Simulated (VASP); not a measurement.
# Electronic density of states of SnSe

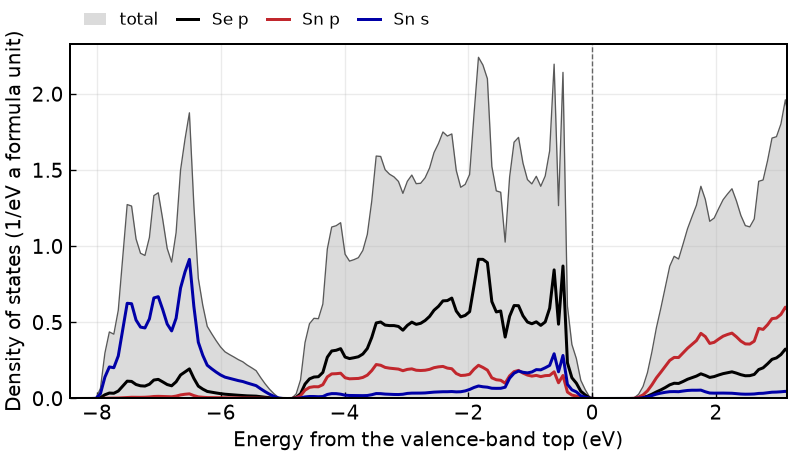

SnSe, orthorhombic, space group Pnma (No. 62), a = 11.639 Å, b = 4.177 Å and c = 4.464 Å. Computed with optB86b-vdW in VASP (3 × 8 × 8 k-points). The cell was relaxed with optB86b-vdW. Zero is the top of the valence band.

On the mesh of the run the filled and the empty states are 0.65 eV apart. A run along a band path gives 0.52 eV. The filled states reach without a break from zero down to about −4.8 eV and hold 6 electrons a formula unit; taken together they are mainly Se p (about 35 %). The next group, from −7.9 to −5.1 eV, holds 2 electrons: mainly Sn s (about 50 %). The run's other 12 electrons a formula unit lie deeper. Gaps from optB86b-vdW tend to be too small. Shares are parts of the total, and like the curves by orbital they count only what lies inside spheres round the atoms. Spin–orbit coupling is left out; with Sn in the crystal it would split and shift some of these bands, gaps included. SnSe is reported in other crystal structures too.

The run (VASP, SCF and DOS, optB86b-vdW, SnSe, 8 atoms, k-mesh 3×8×8, cutoff 400 eV) took 99 s on 4 MPI ranks of Intel Xeon 6975P-C (Granite Rapids), shared host.
